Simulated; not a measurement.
# Li$_{3}$LaSb$_{2}$: a changed input and its effect

System: Li$_{3}$LaSb$_{2}$ (P-3m1, 6 atoms in the cell).
Method of run A: DFT, r2SCAN, plane waves, PAW, no spin polarisation.

The structure derives from a Materials Project entry. The geometry comes from this level: r2SCAN. Text and figures count atoms from 1; the logs count them from 0 in places.

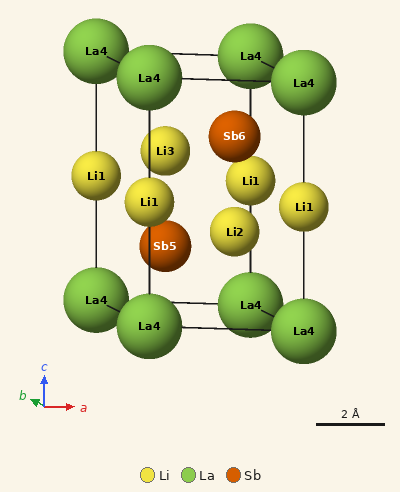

The structure as given in the input (spheres-only view of the cell of the calculation, seen slightly off an axis; atoms are numbered from 1 in the order of the input). An atom can appear more than once, as a periodic image.

### Input file, run A
```yaml
crystal:
  lattice:
    - [4.6401650627, 0.0, 0.0]
    - [-2.3200825313, 4.018500822, 0.0]
    - [0.0, 0.0, 7.4809296993]
  atoms:
    - { symbol: Li, position: [0.0, 0.0, 0.5] }
    - { symbol: Li, position: [0.6666666667, 0.3333333333, 0.3586837724] }
    - { symbol: Li, position: [0.3333333333, 0.6666666667, 0.6413162276] }
    - { symbol: La, position: [0.0, 0.0, 0.0] }
    - { symbol: Sb, position: [0.3333333333, 0.6666666667, 0.2586207418] }
    - { symbol: Sb, position: [0.6666666667, 0.3333333333, 0.7413792582] }
kpoints:
  mp_grid: { grid: [6, 6, 4] }
hamiltonian:
  xc: r2scan
scf:
  occupations: { method: fixed }
  n_extra_bands: 5
output:
  forces: true
  stress: true
  eigenvalues: true
```

Launched with:
```bash
dft run input.yaml --threads 2 --pin off --max-ram 3686MiB --backend cpu --events-out ev --progress --plain --runs-dir out
```

Hardware: 2 threads of Arm Neoverse V2, 24 GiB of memory available, shared host.

### Output, shortened to warnings, some set-up lines, iterations and results (run A)
```
Basis set: ecut = 500 eV, 3573 PW (Γ), exchange–correlation on 144×144×240 points (64 copies of the dense FFT grid, shifted against one another)
Symmetry: 12 space group operations
k-points: 24 of 144
Initial density: superposition of atomic densities (neutral atoms: chi_scale 0, normalization atom), corrected by the library's trained network
[...]
SCF iter   1: F=—  HF=-19884.439805 eV  |F-HF|=—  |Δ(HF+E_count)|=         —  Δρ=6.72e-3  dr2=1.34e-1  dr2_τ=8.40e-3  ethr=1.77e-3  ⟨swp⟩=6.0  Hψ=2797  notcnv=0  defer=51
SCF iter   2: F=—  HF=-19884.532119 eV  |F-HF|=—  |Δ(HF+E_count)|=   9.23e-2  Δρ=2.88e-3  dr2=2.09e-2  dr2_τ=8.39e-4  ethr=2.69e-4  ⟨swp⟩=4.0  Hψ=1380  notcnv=0  defer=69
SCF iter   3: F=—  HF=-19884.531198 eV  |F-HF|=—  |Δ(HF+E_count)|=   9.21e-4  Δρ=9.53e-4  dr2=2.18e-3  dr2_τ=6.42e-5  ethr=4.19e-5  ⟨swp⟩=4.5  Hψ=1403  notcnv=0  defer=71
SCF iter   4: F=—  HF=-19884.531587 eV  |F-HF|=—  |Δ(HF+E_count)|=   3.89e-4  Δρ=3.53e-4  dr2=3.40e-4  dr2_τ=6.09e-6  ethr=4.35e-6  ⟨swp⟩=3.5  Hψ=1062  notcnv=0  defer=69
SCF iter   5: F=—  HF=-19884.531618 eV  |F-HF|=—  |Δ(HF+E_count)|=   3.18e-5  Δρ=1.23e-4  dr2=3.64e-5  dr2_τ=4.20e-7  ethr=6.81e-7  ⟨swp⟩=2.3  Hψ=1235  notcnv=0  defer=69
SCF iter   6: F=—  HF=-19884.531600 eV  |F-HF|=—  |Δ(HF+E_count)|=   1.79e-5  Δρ=2.71e-5  dr2=2.79e-6  dr2_τ=6.53e-8  ethr=7.28e-8  ⟨swp⟩=2.0  Hψ=1364  notcnv=0  defer=69
SCF iter   7: F=—  HF=-19884.531601 eV  |F-HF|=—  |Δ(HF+E_count)|=   2.84e-7  Δρ=9.39e-6  dr2=2.66e-7  dr2_τ=1.54e-9  ethr=5.57e-9  ⟨swp⟩=2.1  Hψ=901  notcnv=0  defer=69
SCF iter   8: F=-19884.531601 eV  HF=-19884.531601 eV  |F-HF|=2.21e-9  |Δ(HF+E_count)|=   9.12e-8  Δρ=2.40e-6  dr2=1.28e-8  dr2_τ=3.78e-10  ethr=2.00e-10  ⟨swp⟩=13.3  Hψ=4304 …
SCF 1 converged in 8 iterations: F = -19884.531601 eV  dr2 = 1.28e-8
SCF converged after 8 iterations
Free energy (F): -19884.531601 eV
Harris-Foulkes:  -19884.531601 eV  (|F-HF|=2.21e-9)
Internal energy: -19884.531601 eV  (E = F + TS)
E sigma→0 (E₀):  -19884.531601 eV
Fermi energy:    7.587017 eV
--- Per-component energies (eV) ---
  E_band       = -708.615781
  E_kinetic    = 671.539320
  E_local      = -4251.092491  (includes V_loc(G=0)·N_el)
  E_nonlocal   = 723.224224
  E_hartree    = 1833.329433
  E_xc         = -419.083545
  E_vxc        = -411.230303  (∫ρ·V_xc dr)
  E_paw        = -14711.250431  (= ΣΔE_a)
  E_vpaw       = -1132.085928  (= ΣTr[D̂ρ^β])
  E_aug_tail   = -0.000307  (compensation charges beyond the density's cutoff)
  E_vtau       = 24.372384  (kinetic-family band-sum trace: ∫τ·v_τ [+ j·A + Jᵃ·Aᵃ] dr)
  E_ewald      = -3732.278390
  E_core_change = 1.080586  (= ΣΔE_core)
  E_smearing   = -0.000000  (= −TS)
  E_closure    = 0.000000  (closes the sum)
  Σ components = -19884.531601   (vs F -19884.531601, Δ=0.00e0)
--- Forces (eV/Å), atoms counted from 1 ---
  atom   1  Li     0.00000000    -0.00000000     0.00000000
  atom   2  Li    -0.00000000     0.00000000     0.00102782
  atom   3  Li     0.00000000    -0.00000000    -0.00102782
  atom   4  La     0.00000000    -0.00000000     0.00000000
  atom   5  Sb    -0.00000000     0.00000000    -0.00216079
  atom   6  Sb     0.00000000     0.00000000     0.00216079
  max |Σ_I F_I| component: 2.08e-17 eV/Å
--- Stress (GPa, compression-positive) ---
       -0.002812      -0.000000       0.000000
        0.000000      -0.002812      -0.000000
        0.000000      -0.000000       0.011962
  P = ⅓ Tr σ = 0.0021 GPa (0.021 kbar)
```

For run B the input was changed thus:
```diff
-    - [4.6401650627, 0.0, 0.0]
-    - [-2.3200825313, 4.018500822, 0.0]
-    - [0.0, 0.0, 7.4809296993]
+    - [4.5454412375, 0.0, 0.0]
+    - [-2.2727206187, 3.9364675831, 0.0]
+    - [0.0, 0.0, 7.3282148137]
```

Predict how the results change.

With the same functional and potentials, run B lies 13.0 meV per atom higher. The gap on the mesh goes from 0.46 to 0.36 eV. The pressure goes from 0.00 to 3.14 GPa. The largest force goes from 0.002 to 0.142 eV/Å. The volume per atom goes from 23.25 to 21.85 Å³. The cell is scaled evenly with the atoms at fixed fractional positions, so −ΔP/Δ ln V estimates the bulk modulus midway between the two volumes: about 51 GPa. The number of SCF iterations is the same. The plane waves at Γ go from 3573 to 3345.

### Output, shortened to warnings, some set-up lines, iterations and results (run B)
```
Basis set: ecut = 500 eV, 3345 PW (Γ), exchange–correlation on 144×144×216 points (64 copies of the dense FFT grid, shifted against one another)
Symmetry: 12 space group operations
k-points: 24 of 144
Initial density: superposition of atomic densities (neutral atoms: chi_scale 0, normalization atom), corrected by the library's trained network
[...]
SCF iter   1: F=—  HF=-19884.344430 eV  |F-HF|=—  |Δ(HF+E_count)|=         —  Δρ=6.78e-3  dr2=1.26e-1  dr2_τ=1.02e-2  ethr=1.77e-3  ⟨swp⟩=6.0  Hψ=2793  notcnv=0  defer=61
SCF iter   2: F=—  HF=-19884.454381 eV  |F-HF|=—  |Δ(HF+E_count)|=   1.10e-1  Δρ=3.04e-3  dr2=2.20e-2  dr2_τ=7.64e-4  ethr=2.52e-4  ⟨swp⟩=3.8  Hψ=1465  notcnv=0  defer=69
SCF iter   3: F=—  HF=-19884.453194 eV  |F-HF|=—  |Δ(HF+E_count)|=   1.19e-3  Δρ=9.57e-4  dr2=1.98e-3  dr2_τ=6.86e-5  ethr=4.40e-5  ⟨swp⟩=4.3  Hψ=1299  notcnv=0  defer=70
SCF iter   4: F=—  HF=-19884.453470 eV  |F-HF|=—  |Δ(HF+E_count)|=   2.76e-4  Δρ=3.59e-4  dr2=2.96e-4  dr2_τ=5.48e-6  ethr=3.96e-6  ⟨swp⟩=3.9  Hψ=1360  notcnv=0  defer=69
SCF iter   5: F=—  HF=-19884.453518 eV  |F-HF|=—  |Δ(HF+E_count)|=   4.77e-5  Δρ=1.20e-4  dr2=3.12e-5  dr2_τ=4.76e-7  ethr=5.93e-7  ⟨swp⟩=2.0  Hψ=1211  notcnv=0  defer=69
SCF iter   6: F=—  HF=-19884.453532 eV  |F-HF|=—  |Δ(HF+E_count)|=   1.37e-5  Δρ=2.73e-5  dr2=1.67e-6  dr2_τ=7.35e-8  ethr=6.24e-8  ⟨swp⟩=2.0  Hψ=1332  notcnv=0  defer=69
SCF iter   7: F=—  HF=-19884.453532 eV  |F-HF|=—  |Δ(HF+E_count)|=   1.19e-7  Δρ=8.92e-6  dr2=1.93e-7  dr2_τ=1.93e-9  ethr=3.33e-9  ⟨swp⟩=2.0  Hψ=1146  notcnv=0  defer=69
SCF iter   8: F=-19884.453532 eV  HF=-19884.453532 eV  |F-HF|=1.23e-9  |Δ(HF+E_count)|=   8.94e-8  Δρ=2.50e-6  dr2=1.01e-8  dr2_τ=3.92e-10  ethr=2.00e-10  ⟨swp⟩=13.6  Hψ=4193 …
SCF 1 converged in 8 iterations: F = -19884.453532 eV  dr2 = 1.01e-8
SCF converged after 8 iterations
Free energy (F): -19884.453532 eV
Harris-Foulkes:  -19884.453532 eV  (|F-HF|=1.23e-9)
Internal energy: -19884.453532 eV  (E = F + TS)
E sigma→0 (E₀):  -19884.453532 eV
Fermi energy:    8.271337 eV
--- Per-component energies (eV) ---
  E_band       = -675.592531
  E_kinetic    = 675.805642
  E_local      = -4131.758356  (includes V_loc(G=0)·N_el)
  E_nonlocal   = 723.563435
  E_hartree    = 1789.155081
  E_xc         = -420.906517
  E_vxc        = -413.769152  (∫ρ·V_xc dr)
  E_paw        = -14711.336627  (= ΣΔE_a)
  E_vpaw       = -1132.164469  (= ΣTr[D̂ρ^β])
  E_aug_tail   = -0.000309  (compensation charges beyond the density's cutoff)
  E_vtau       = 24.422629  (kinetic-family band-sum trace: ∫τ·v_τ [+ j·A + Jᵃ·Aᵃ] dr)
  E_ewald      = -3810.056469
  E_core_change = 1.080586  (= ΣΔE_core)
  E_smearing   = -0.000000  (= −TS)
  E_closure    = 0.000000  (closes the sum)
  Σ components = -19884.453532   (vs F -19884.453532, Δ=0.00e0)
--- Forces (eV/Å), atoms counted from 1 ---
  atom   1  Li     0.00000000     0.00000000     0.00000000
  atom   2  Li     0.00000000     0.00000000     0.01284140
  atom   3  Li     0.00000000    -0.00000000    -0.01284140
  atom   4  La     0.00000000     0.00000000     0.00000000
  atom   5  Sb     0.00000000     0.00000000     0.14230685
  atom   6  Sb    -0.00000000    -0.00000000    -0.14230685
  max |Σ_I F_I| component: 2.78e-17 eV/Å
--- Stress (GPa, compression-positive) ---
        3.192565       0.000000       0.000000
        0.000000       3.192565       0.000000
        0.000000       0.000000       3.048707
  P = ⅓ Tr σ = 3.1446 GPa (31.446 kbar)
```

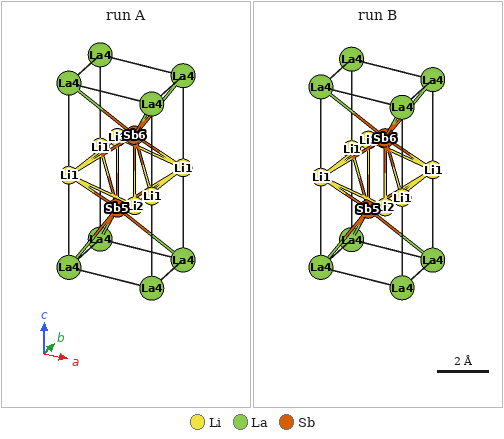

The two input geometries at one scale (ball-and-stick view of the cell of the calculation, seen slightly off an axis). The atoms keep their places relative to the cell (all moves are under 0.005 Å). The volume changes by −6.0 %, with a = b 4.640 → 4.545 Å (−2.0 %), c 7.481 → 7.328 Å (−2.0 %). Among the contacts that change: La4–Sb5 3.305 → 3.237 Å, Li1–Sb5 3.231 → 3.165 Å, Li1–Li2 2.880 → 2.821 Å, Li2–Sb6 2.863 → 2.804 Å.

### The two runs side by side

| quantity | run A | run B |
| --- | --- | --- |
| outcome | converged | converged |
| free energy per atom (eV) | −3314.0886 | −3314.0756 |
| gap on the mesh (eV) | 0.46 | 0.36 |
| pressure (GPa) | 0.00 | 3.14 |
| volume per atom (Å³) | 23.25 | 21.85 |
| largest force (eV/Å) | 0.002 | 0.142 |
| SCF iterations | 8 | 8 |
| irreducible k-points | 24 | 24 |
| plane waves at Γ | 3573 | 3345 |
| wall time (shared host) | 7.5 s | 7 s |
